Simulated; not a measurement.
# Band structure of InSe

Two layers of InSe; a = 4.000 Å in the plane. These bands were computed with PBE and spin–orbit coupling (a plane-wave cutoff of 420 eV and 12 × 12 × 1 k-points). Dots are the computed points. Zero is the top of the valence band.

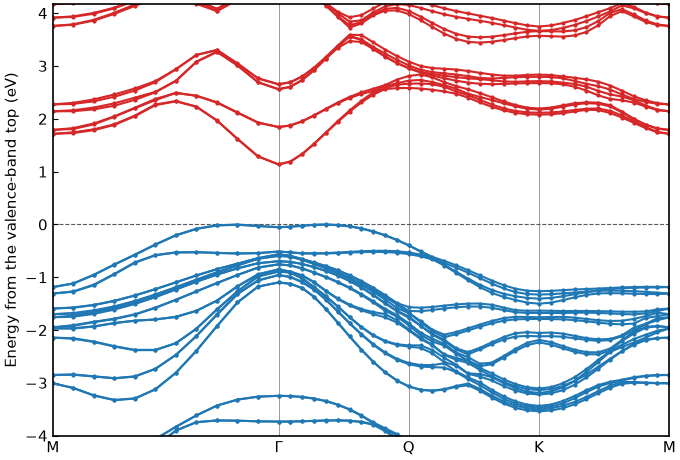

On the lines shown, the highest filled state is between Γ and Q (about 36 % of the way from Γ), the lowest empty one at Γ. That makes an indirect gap of 1.14 eV. Vertical transitions start at 1.19 eV, at Γ. Another maximum, between Γ and M (about 18 % of the way from Γ), lies only 2 meV lower. Gaps from PBE tend to fall short of measured ones, often by a third or more.

Cost of the run (SCF, fields at the nuclei and bands, PBE+D3(BJ), spin-orbit, InSe, 8 atoms, k-mesh 12×12×1, cutoff 420 eV): 5.3 min of wall time on 4 threads of Intel Xeon Platinum 8259CL at 2.50GHz (Skylake/Cascade Lake), shared host.
